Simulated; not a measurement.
# Bands of ZrSe₂ along high-symmetry lines

ZrSe₂ (space group P3̄m1, No. 164), a = 3.798 Å and c = 6.192 Å. The plot shows bands calculated with the PBE functional (a plane-wave cutoff of 294 eV and 12 × 12 × 6 k-points). Dots are the computed points. Zero is the top of the valence band.

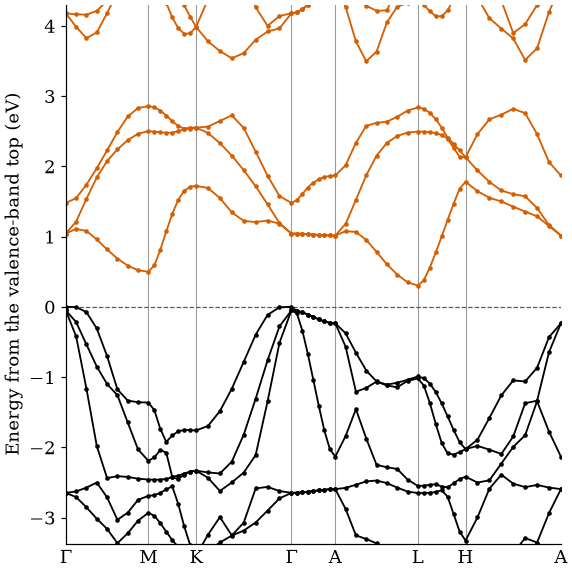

Along this path the valence-band top lies at Γ and the conduction-band bottom at L. The gap between them is 0.30 eV and indirect; the smallest vertical gap is 1.04 eV, at Γ. Gaps from PBE tend to fall short of measured ones, often by a third or more. Spin–orbit coupling isn't included.

```
point  highest filled (eV)  lowest empty (eV)  difference (eV)
    Γ                 0.00               1.04             1.04
    M                −1.36               0.50             1.86
    K                −1.76               1.72             3.48
    A                −0.24               1.01             1.25
    L                −0.99               0.30             1.29
    H                −2.03               1.78             3.81
```

Run times and hardware (PBE, ZrSe2, 3 atoms, k-mesh 12×12×6, cutoff 294 eV), all on 4 threads of Arm Neoverse V1, shared host:

| run | dense mesh | wall time |
| --- | --- | --- |
| SCF | – | 2.2 s |
| SCF, dense-mesh levels and bands, from a saved state | 18×18×8 | 5.5 s |
